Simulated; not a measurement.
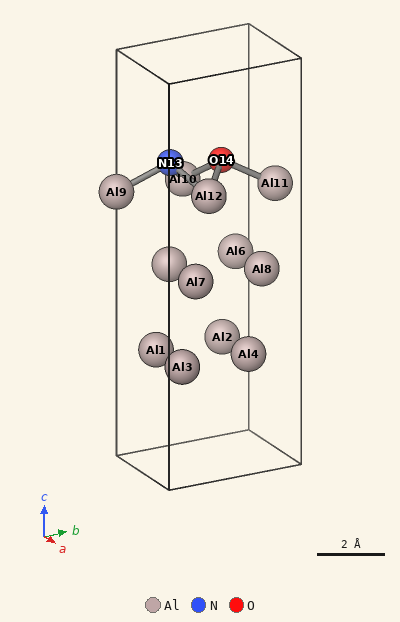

*The structure as given in the input (ball-and-stick view of the cell of the calculation, with the vacuum cut short, seen slightly off an axis; atoms are numbered from 1 in the order of the input).*

# Single-point calculation of Al₁₂NO (part 1 of 2)

Al₁₂NO (slab, 14 atoms in the cell), computed with DFT PBE, scalar-relativistic, plane waves, PAW, spin-polarised.

The structure derives from an entry of the Crystallography Open Database. Figures and captions count atoms from 1; the log counts them from 0 in places.

## Log
```
Engine: dft, aarch64-unknown-linux-gnu
Pseudopotentials: kind: paw
Pseudopotential: Al, paw, valence charge 3, recommended cutoff 420 eV (normal), Al.paw
Pseudopotential: N, paw, valence charge 5, recommended cutoff 420 eV (normal), N.paw
Pseudopotential: O, paw, valence charge 6, recommended cutoff 420 eV (normal), O.paw
Functional definition: PBE
  parameter kappa = 0.804
  parameter beta = 0.06672455060314922
  exchange = pbe_x(kappa = kappa, mu = beta*pi^2/3)
  correlation = pbe_c(beta = beta)
Crystal: 14 atoms, lattice volume = 639.142 Å³
Basis set: ecut = 420 eV, 12591 PW (Γ), exchange–correlation on 80×80×320 points (8 copies of the dense FFT grid, shifted against one another)
Bands: 38, of which v1, the nominal top of the filled ones, is band 24 counted from 1 (23 counted from 0)
Symmetry: 2 space group operations
k-points: 13 of 36 (time reversal used)
Non-local potential: Al, projectors of the file, l = 0: 2, l = 1: 2, l = 2: 1
Non-local potential: N, projectors of the file, l = 0: 2, l = 1: 2, l = 2: 1
Non-local potential: O, projectors of the file, l = 0: 2, l = 1: 2, l = 2: 1
PAW form: soft (Blöchl's): semilocal exchange-correlation on the pseudo side does not see the compensation charge
PAW one-centre angular grid: Al, 110 points (default); XC on 64 Gauss nodes
PAW one-centre angular grid: N, 110 points (default); XC on 64 Gauss nodes
PAW one-centre angular grid: O, 110 points (default); XC on 64 Gauss nodes
Initial density: superposition of atomic densities (neutral atoms: chi_scale 0, normalization atom)
Starting moments: Σ|m| = 1 μB on 1 of 14 sites
Initial wavefunctions: pseudopotential atomic-orbital guess
Functional: x = pbe(κ = 0.804, μ = 0.2195149727645171), c = pbe(β = 0.06672455060314922)
SCF iter   1: F=—  HF=-7402.455152 eV  |F-HF|=—  |Δ(HF+E_count)|=         —  Δρ=3.40e-2 (↑2.37e-2 ↓3.40e-2)  dr2=4.47e1  dr2_m=3.57e-1  M=0.166 μB ∫|m|=0.301 μB  β_m=0.30  ethr=3.10e-3  p=0.000 e·Å  D=1.00e-7 V/Å  ΔV_dip=-0.00 eV  dr2_dipole=6.13e0  V_vac-E_F(+/−)=6.94/6.94 eV  ⟨swp⟩=8.8  Hψ=6124  notcnv=0  defer=15
efield: sawtooth ramp at fractional position 0.7765 (placed from the atoms, in the widest stretch of the axis that holds none; the zero of the levels goes with the place), width 0.0400; the density the first Hamiltonian is built on has a dipole p = 0.000 e·Å; the dipole correction subtracts the counter field D = 1.00e-7 V/Å, which shifts the + side's vacuum level by -0.00 eV against the − side's; the planar-averaged density in the ramp window peaks in size at 4.6e-7 e/Å³
preconditioner: auto → LDOS  [metal: Δε(μ)=0.023 eV  Ē_g=7.572 eV  σ=0.100 eV  W_gap=0.13  n_scr=66 (ndim 8)  ℏωp=9.6 eV  f_vac=0.551  D(μ)=6.17/eV (n_scr^D=26)]
spin=Collinear: LDOS preconditioning applied to the charge; magnetization (m = ρ↑ − ρ↓) channel mixes plain (no charge-response kernel on spin).
SCF iter   2: F=—  HF=-7398.303446 eV  |F-HF|=—  |Δ(HF+E_count)|=    4.15e0  Δρ=1.99e-2 (↑1.36e-2 ↓1.99e-2)  dr2=1.71e1  dr2_m=1.43e-1  M=0.205 μB ∫|m|=0.320 μB  β_m=0.30  ethr=3.10e-3  p=-0.001 e·Å  D=-1.78e-4 V/Å  ΔV_dip=0.00 eV  dr2_dipole=2.77e0  V_vac-E_F(+/−)=5.92/5.91 eV  ⟨swp⟩=2.7  Hψ=2063  notcnv=0  defer=156  κ⁻¹=1.0e0(r=1)
SCF iter   3: F=—  HF=-7396.218067 eV  |F-HF|=—  |Δ(HF+E_count)|=    2.09e0  Δρ=8.07e-3 (↑8.07e-3 ↓6.47e-3)  dr2=1.05e0  dr2_m=8.83e-2  M=0.162 μB ∫|m|=0.226 μB  β_m=0.30  ethr=3.10e-3  p=-0.050 e·Å  D=-1.41e-2 V/Å  ΔV_dip=0.32 eV  dr2_dipole=1.20e-1  V_vac-E_F(+/−)=4.41/4.09 eV  ⟨swp⟩=4.1  Hψ=2463  notcnv=0  defer=169  κ⁻¹=7.8e-3(r=2)
SCF iter   4: F=—  HF=-7396.188648 eV  |F-HF|=—  |Δ(HF+E_count)|=   2.94e-2  Δρ=4.88e-3 (↑4.31e-3 ↓4.88e-3)  dr2=2.44e-1  dr2_m=4.96e-2  M=0.145 μB ∫|m|=0.204 μB  β_m=0.30  ethr=2.23e-3  p=-0.043 e·Å  D=-1.23e-2 V/Å  ΔV_dip=0.28 eV  dr2_dipole=1.21e-3  V_vac-E_F(+/−)=4.59/4.31 eV  ⟨swp⟩=1.8  Hψ=1247  notcnv=0  defer=169  κ⁻¹=7.8e-4(r=3)
SCF iter   5: F=—  HF=-7396.212130 eV  |F-HF|=—  |Δ(HF+E_count)|=   2.35e-2  Δρ=3.16e-3 (↑2.09e-3 ↓3.16e-3)  dr2=8.15e-2  dr2_m=2.96e-2  M=0.129 μB ∫|m|=0.180 μB  β_m=0.30  ethr=5.20e-4  p=-0.051 e·Å  D=-1.46e-2 V/Å  ΔV_dip=0.33 eV  dr2_dipole=6.04e-3  V_vac-E_F(+/−)=4.50/4.18 eV  ⟨swp⟩=2.0  Hψ=1653  notcnv=0  defer=169  κ⁻¹=1.6e-4(r=4)
SCF iter   6: F=—  HF=-7396.210346 eV  |F-HF|=—  |Δ(HF+E_count)|=   1.78e-3  Δρ=2.06e-3 (↑2.06e-3 ↓1.76e-3)  dr2=1.50e-2  dr2_m=1.94e-2  M=0.109 μB ∫|m|=0.152 μB  β_m=0.30  ethr=1.73e-4  p=-0.053 e·Å  D=-1.49e-2 V/Å  ΔV_dip=0.34 eV  dr2_dipole=2.74e-3  V_vac-E_F(+/−)=4.39/4.05 eV  ⟨swp⟩=2.4  Hψ=1504  notcnv=0  defer=164  κ⁻¹=4.5e-5(r=5)
SCF iter   7: F=—  HF=-7396.217254 eV  |F-HF|=—  |Δ(HF+E_count)|=   6.91e-3  Δρ=1.72e-3 (↑1.24e-3 ↓1.72e-3)  dr2=6.88e-3  dr2_m=1.22e-2  M=0.093 μB ∫|m|=0.131 μB  β_m=0.51  ethr=3.19e-5  p=-0.051 e·Å  D=-1.44e-2 V/Å  ΔV_dip=0.32 eV  dr2_dipole=1.09e-3  V_vac-E_F(+/−)=4.39/4.06 eV  ⟨swp⟩=2.2  Hψ=1553  notcnv=0  defer=164
Mixer restart at iter 7: flushing history
spin-set hold released at iteration 7 (site moments contracting): the magnetisation degrees of freedom join the quasi-Newton model from the next iteration; the mixer history was flushed
SCF iter   8: F=—  HF=-7396.222189 eV  |F-HF|=—  |Δ(HF+E_count)|=   4.93e-3  Δρ=1.15e-3 (↑7.90e-4 ↓1.15e-3)  dr2=3.35e-3  dr2_m=5.29e-3  M=0.072 μB ∫|m|=0.103 μB  β_m=0.61  ethr=1.46e-5  p=-0.051 e·Å  D=-1.44e-2 V/Å  ΔV_dip=0.33 eV  dr2_dipole=5.77e-4  V_vac-E_F(+/−)=4.38/4.06 eV  ⟨swp⟩=1.7  Hψ=1229  notcnv=0  defer=164
density mixer auto → msr1: a metal under ldos (density of states about μ 0.93 of a free-electron gas's, 66 screened modes)
SCF iter   9: F=—  HF=-7396.226746 eV  |F-HF|=—  |Δ(HF+E_count)|=   4.56e-3  Δρ=1.74e-4 (↑1.59e-4 ↓1.74e-4)  dr2=9.14e-5  dr2_m=1.47e-4  M=0.021 μB ∫|m|=0.032 μB  β_m=0.81  ethr=7.13e-6  p=-0.052 e·Å  D=-1.48e-2 V/Å  ΔV_dip=0.34 eV  dr2_dipole=6.10e-6  V_vac-E_F(+/−)=4.37/4.04 eV  ⟨swp⟩=2.0  Hψ=1481  notcnv=0  defer=164
SCF iter  10: F=—  HF=-7396.227125 eV  |F-HF|=—  |Δ(HF+E_count)|=   3.80e-4  Δρ=6.68e-5 (↑5.98e-5 ↓6.68e-5)  dr2=2.31e-5  dr2_m=1.85e-5  M=0.007 μB ∫|m|=0.011 μB  β_m=0.83  ethr=1.95e-7  p=-0.052 e·Å  D=-1.47e-2 V/Å  ΔV_dip=0.33 eV  dr2_dipole=1.70e-8  V_vac-E_F(+/−)=4.37/4.04 eV  ⟨swp⟩=3.0  Hψ=2103  notcnv=0  defer=164
SCF iter  11: F=—  HF=-7396.227146 eV  |F-HF|=—  |Δ(HF+E_count)|=   2.03e-5  Δρ=3.34e-5 (↑3.34e-5 ↓2.53e-5)  dr2=2.29e-6  dr2_m=4.71e-6  M=0.004 μB ∫|m|=0.006 μB  β_m=0.92  ethr=4.92e-8  p=-0.052 e·Å  D=-1.49e-2 V/Å  ΔV_dip=0.34 eV  dr2_dipole=3.34e-9  V_vac-E_F(+/−)=4.37/4.04 eV  ⟨swp⟩=2.0  Hψ=1447  notcnv=0  defer=164
SCF iter  12: F=—  HF=-7396.227153 eV  |F-HF|=—  |Δ(HF+E_count)|=   7.37e-6  Δρ=1.08e-5 (↑9.21e-6 ↓1.08e-5)  dr2=1.23e-6  dr2_m=4.76e-7  M=0.001 μB ∫|m|=0.002 μB  β_m=0.91  ethr=4.87e-9  p=-0.052 e·Å  D=-1.48e-2 V/Å  ΔV_dip=0.34 eV  dr2_dipole=4.15e-8  V_vac-E_F(+/−)=4.37/4.04 eV  ⟨swp⟩=3.3  Hψ=1939  notcnv=0  defer=164
SCF iter  13: F=—  HF=-7396.227154 eV  |F-HF|=—  |Δ(HF+E_count)|=   1.15e-6  Δρ=2.67e-6 (↑2.67e-6 ↓2.43e-6)  dr2=1.54e-7  dr2_m=1.86e-8  M=0.000 μB ∫|m|=0.000 μB  β_m=0.84  ethr=2.62e-9  p=-0.052 e·Å  D=-1.49e-2 V/Å  ΔV_dip=0.34 eV  dr2_dipole=1.39e-10  V_vac-E_F(+/−)=4.37/4.04 eV  ⟨swp⟩=2.0  Hψ=1465  notcnv=0  defer=164
SCF iter  14: F=—  HF=-7396.227154 eV  |F-HF|=—  |Δ(HF+E_count)|=   7.48e-8  Δρ=8.86e-7 (↑6.06e-7 ↓8.86e-7)  dr2=9.53e-9  dr2_m=1.34e-9  M=0.000 μB ∫|m|=0.000 μB  β_m=0.86  ethr=2.13e-10  p=-0.052 e·Å  D=-1.48e-2 V/Å  ΔV_dip=0.34 eV  dr2_dipole=9.44e-13  V_vac-E_F(+/−)=4.37/4.04 eV  ⟨swp⟩=33.5  Hψ=10837  notcnv=0
SCF iter  15: F=—  HF=-7396.227154 eV  |F-HF|=—  |Δ(HF+E_count)|=   5.59e-8  Δρ=3.15e-7 (↑2.20e-7 ↓3.15e-7)  dr2=1.54e-9  dr2_m=1.40e-10  M=0.000 μB ∫|m|=0.000 μB  β_m=0.90  ethr=2.03e-11  p=-0.052 e·Å  D=-1.48e-2 V/Å  ΔV_dip=0.34 eV  dr2_dipole=5.97e-12  V_vac-E_F(+/−)=4.37/4.04 eV  ⟨swp⟩=11.3  Hψ=5858  notcnv=0
SCF iter  16: F=-7396.227154 eV  HF=-7396.227154 eV  |F-HF|=1.21e-9  |Δ(HF+E_count)|=   2.19e-8  Δρ=6.29e-8 (↑6.09e-8 ↓6.29e-8)  dr2=9.32e-11  dr2_m=4.05e-12  M=0.000 μB ∫|m|=0.000 μB  ethr=3.29e-12  p=-0.052 e·Å  D=-1.48e-2 V/Å  ΔV_dip=0.34 eV  dr2_dipole=9.90e-15  V_vac-E_F(+/−)=4.37/4.04 eV  ⟨swp⟩=11.6  Hψ=5406  notcnv=0
SCF 1 converged in 16 iterations: F = -7396.227154 eV  dr2 = 9.32e-11
  greatest PAW one-centre occupation: 0.883 electrons in one spin orbital (limit 2), on the O atom at site 13 (counted from 0), in its partial waves of l = 0
```

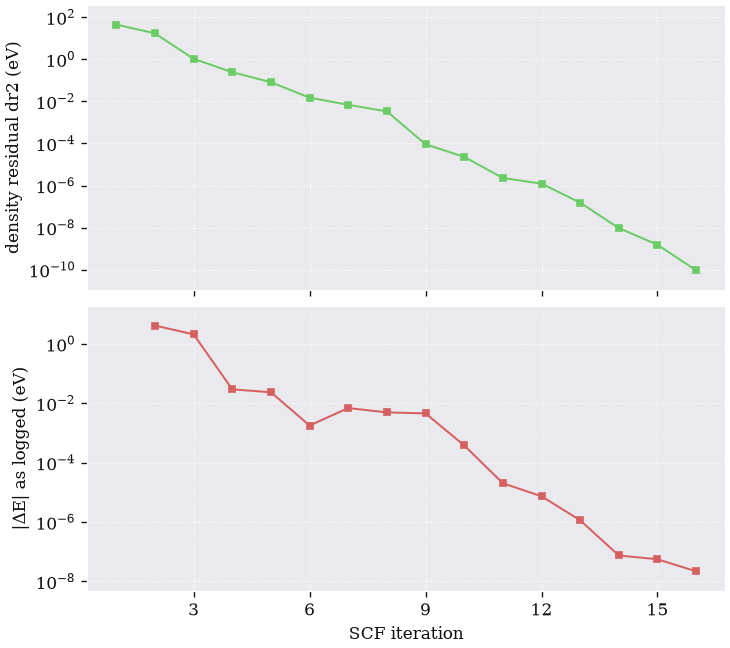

*Convergence of the self-consistent field: density residual dr2 and size of the energy change against the SCF iteration.*

The residual falls at every step.

```
WARN: the starting moments were not kept: the SCF closed with an absolute magnetisation of 7.3e-6 μB, where they sum to 1 μB in size (1 site). That is at most 0.1 of that sum. Measured as dr2_m measures the in/out step, that magnetisation stands 3.0e-12 eV from none, at or under the dr2_threshold of 1.0e-7 eV: it is no larger than a step whose dr2_m would equal this threshold. The system may hold no moment; this SCF shows only that its start led to no more than that. To try another start: raise the starting moments (crystal.atoms[].spin, magnetization.per_species, magnetization.initial_magnetization, or on a non-collinear deck that types none of these the spinor_matrix: blocks that start its atoms; where the total moment is fixed, keep their sum and leave initial_magnetization as it is; typed ones take the place of any that the run laid by itself, positive ones on a crystal's lanthanoids without a Hubbard term where scf.initial_density.shell_occupations: [] is typed) or, if the notice of its spin-set hold's release reads "site moments contracting" or "site moments show no strong build", lengthen the hold (scf.mixing.spin_hold: { on: { confirm: 4 } }). Each may lead to a state that holds a moment. A second SCF, from the converged charge density, with the starting moments and any scf.initial_density.shell_occupations laid on it anew, would have followed, and was not run: the deck does not ask for one (magnetization.retry_lost_moments is false, the default). To let it run, set magnetization.retry_lost_moments: true and run the deck again, where that key's refused combinations let it; where memory then withholds it, that run's warning says so.
WARN: The output density's exchange-correlation potential varies sharply where the density is thin. Do not read a vacuum level from v_tot or v_xc, or from such a field of the output density. On a cell that repeats whose density bears no net charge and no dipole along the vacuum's axis use v_es (v_loc + v_h of the components); under efield.dipole_correction with no amplitude use v_es + v_field, which holds any external_charges[].barrier, or the levels of the report's work_function block, which leave it out; under a non-zero efield.amplitude the vacuum is tilted and has no level; on a cell that repeats and bears such a dipole with no correction it is tilted too, and efield.dipole_correction with no amplitude gives each side of its ramp a level where efield: is served; in a cell that repeats whose density bears a net charge (total_charge, or a fill off its count) it is curved and has none; of a slab under crystal.periodic whose density bears no net charge use v_es, which has a level on each side, short of where the two are joined; of another it falls or rises all the way out and has none; of a slab beside external_charges read slab_vacuum_level instead, which it has where they leave it neutral. The grid or the basis barely resolves most such structure, and the values can differ between equally converged runs; as a rule a tighter scf.convergence.dr2_threshold does not remove it. Where the density itself ripples (under the LDA too) a higher basis.ecutwfc lessens it. The files hold the spikes' plane waves up to the density's cutoff. Files: v_tot_of_output_density and the like, and their columns of v_z.tsv (output.write_potential); v_xc_of_output_density and the like, and their columns of v_comp_z.tsv (output.write_potential_components). Measured: with its Gaussian average of σ = 0.25 Å subtracted twice, the exchange-correlation potential is over 0.1 eV at 13 of the grid points where the equally averaged density (valence and model cores) is under 1e-3 e/Å³, and 0.147 eV at the most among them, at an averaged density of 1.5e-7 e/Å³. The input density's (outcome.potential() and, of a run that writes arrays, v_tot and v_xc) is over 0.1 eV, so measured, at 2 points of its own thin density, 0.117 eV at the most. See output.write_potential in the manual, Limitations
SCF converged after 16 iterations
Magnetization: 0.0000 μB (23.5000 up, 23.5000 down)
Absolute magnetization: 0.0000 μB (∫|ρ↑−ρ↓|, with the PAW one-centre terms)
Spin contamination: 0.0000 ħ² per cell (⟨S²⟩ above its minimum at these occupations)
```

Cost: the PBE single point behind this (14 atoms in its input) needed 26 s on 4 threads of Arm Neoverse V2, with a peak memory of 1.3 GiB. Command: `dft run input.yaml --threads 4 --pin off --max-ram 12288MiB --backend cpu --events-out ev --progress --plain --runs-dir out`. The host was shared, and the program was a development build.
